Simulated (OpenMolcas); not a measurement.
# Pa⁴⁺: multiconfigurational calculation

System: Pa⁴⁺, among 6 point charges of −1 e at 2.47 Å, trigonal antiprism (D3d), axial distortion 0.87, whose field is part of the energies.
Method: state-averaged SS-CASPT2, IPEA shift 0.25, imaginary shift 0.1 hartree, closed shells 6s 6p correlated, active space 1 electron in the shell 5f, basis ANO-RCC-VTZP, DKH2 scalar Hamiltonian, spin-orbit coupling by RASSI with atomic mean-field integrals (OpenMolcas).

## Summary

```
                                 quantity                      value
                                  outcome                  converged
      energy of the lowest spin-free term       −27180.77494 hartree
    energy of the lowest spin-orbit level       −27180.78988 hartree
                CASPT2 correlation energy            −0.1966 hartree
largest spread among components of a term                  25.1 cm⁻¹
                  lowest reference weight                      0.950
                                 hardware  1 CPU thread, shared host
                                wall time                      3.5 s
```

## Notes

Caveats: point charges have no covalency.

## Input file
```
&GATEWAY
Coord
1

Pa 0.0 0.0 0.0
Basis=ANO-RCC-VTZP
Group=XYZ
NoMove
AngMom=0.0 0.0 0.0
AMFI
XField
3 Angstrom 0
0.000000 1.824565 1.664891 -1.000000
1.580120 -0.912283 1.664891 -1.000000
1.580120 0.912283 -1.664891 -1.000000
&SEWARD
&RASSCF
FileOrb=start.orb
Symmetry=2
Spin=2
nActEl=1 0 0
Inactive=21 22
Ras2=0 7
CIRoot=7 7 1
SDav=7
CIMx=300
Iter=120 100
PrWF=0.3
OrbListing=Nothing
MaxOrb=0
>>> COPY $Project.JobIph JOB001
&RASSI
NrOfJobIphs=1 7
1 2 3 4 5 6 7
IphNames
JOB001
EJob
SpinOrbit
DIPRint=1.0
SOCoupling=1000.0
Subsets=2
Property=9
'ANGMOM' 1 'ANGMOM' 2 'ANGMOM' 3 'MLTPL  1' 1 'MLTPL  1' 2 'MLTPL  1' 3
'AMFI' 1 'AMFI' 2 'AMFI' 3
SOProperty=3
'ANGMOM' 1 'ANGMOM' 2 'ANGMOM' 3
>>> COPY JOB001 $Project.JobIph
&CASPT2
Multistate=7 1 2 3 4 5 6 7
NoMult
Frozen=20 19
IPEA=0.25
Imaginary=0.1
MaxIter=60
WThr=0.0 0.3 0.05
PrWF=0.5
NoMix
```

The file start.orb holds starting orbitals from an earlier step. A driver script formed the levels outside the program, from RASSI's spin-orbit matrix and the CASPT2 energies (for multi-state variants, the effective Hamiltonian), averaged over the components of each term or state. The log and the time are those of the CASPT2 step.

## Output (extracts)
```
--- CASPT2 ---
Orbital specifications:
      -----------------------

      Symmetry species                           1   2
                                                ag  au
      Frozen orbitals                           20  19
      Inactive orbitals                          1   3
      Active orbitals                            0   7
      Secondary orbitals                        36  34
      Deleted orbitals                           0   0
      Number of basis functions                 57  63
Type of calculation                        SS-CASPT2
      Fock operator                              state-specific
      IPEA shift                                 0.25
      Real shift                                 0.00
      Imaginary shift                            0.10
      The input orbitals will be transformed to quasi-canonical
Reference energy:      -27180.5783094618
      E2 (Non-variational):      -0.1964709809
      Shift correction:          -0.0001614569
      E2 (Variational):          -0.1966324378
      Total energy:          -27180.7749418996
      Residual norm:              0.0000001540
      Reference weight:           0.95036
      Contributions to the CASPT2 correlation energy
      Active & Virtual Only:          0.0000000000
      One Inactive Excited:          -0.0449042901
      Two Inactive Excited:          -0.1515666907
Reference energy:      -27180.5777605632
      E2 (Non-variational):      -0.1958533375
      Shift correction:          -0.0001578935
      E2 (Variational):          -0.1960112310
      Total energy:          -27180.7737717941
      Residual norm:              0.0000001554
      Reference weight:           0.95082
      Contributions to the CASPT2 correlation energy
      Active & Virtual Only:         -0.0000000000
      One Inactive Excited:          -0.0442952511
      Two Inactive Excited:          -0.1515580864
::    CASPT2 Root  1     Total energy: -27180.77494190
::    CASPT2 Root  2     Total energy: -27180.77377179
::    CASPT2 Root  3     Total energy: -27180.76773585
::    CASPT2 Root  4     Total energy: -27180.76762128
::    CASPT2 Root  5     Total energy: -27180.76422509
::    CASPT2 Root  6     Total energy: -27180.76417468
::    CASPT2 Root  7     Total energy: -27180.76422463
```

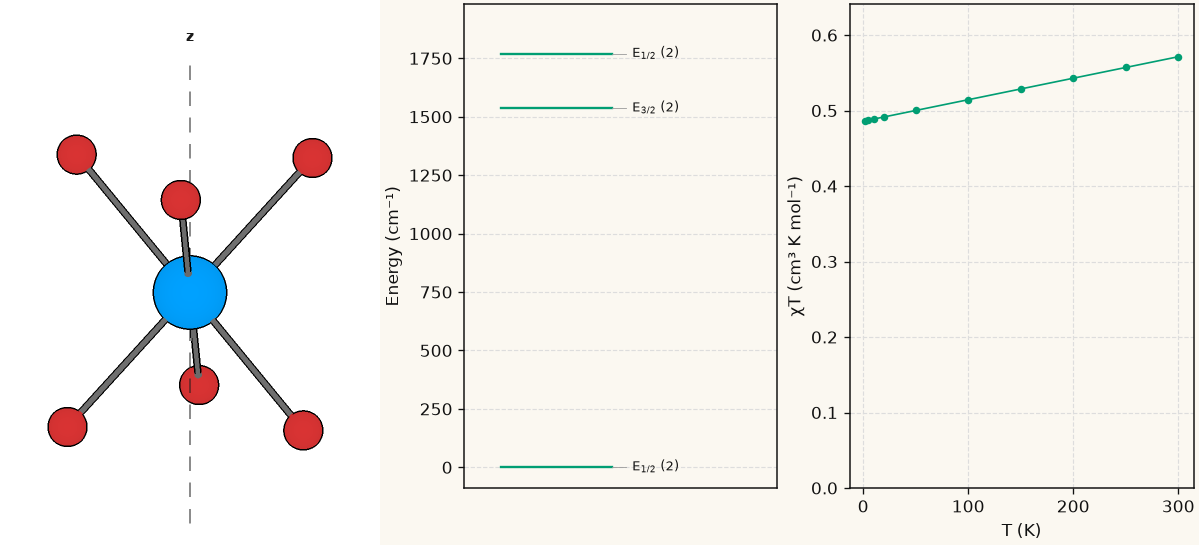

Fig. 1: Pa⁴⁺ (5f) among 6 point charges of −1 e at 2.47 Å, arranged as: trigonal antiprism (D3d), axial distortion 0.87, with its levels and susceptibility. Labels give the representation in O, Td, D4 or D3 as the site allows (double group for half-integer spin) where it could be assigned and, in brackets, the degeneracy; spin-free states, where drawn, share the zero of the spin-orbit levels. Powder susceptibility by Van Vleck's formula. The ground level is E₁/₂, a Kramers doublet, 100 % from states of spin multiplicity 2, effective J = 2.51, with |mJ| = 5/2 the largest share (95 %). Its principal g values are 0.07, 0.07 and 3.94, easy-axis. The next level lies at 1,540 cm⁻¹ (E₃/₂). The lowest J multiplet spreads over 1,770 cm⁻¹. χT is 0.486 cm³ K mol⁻¹ at 2 K and 0.571 at 300 K, an effective moment of 2.14 μB.
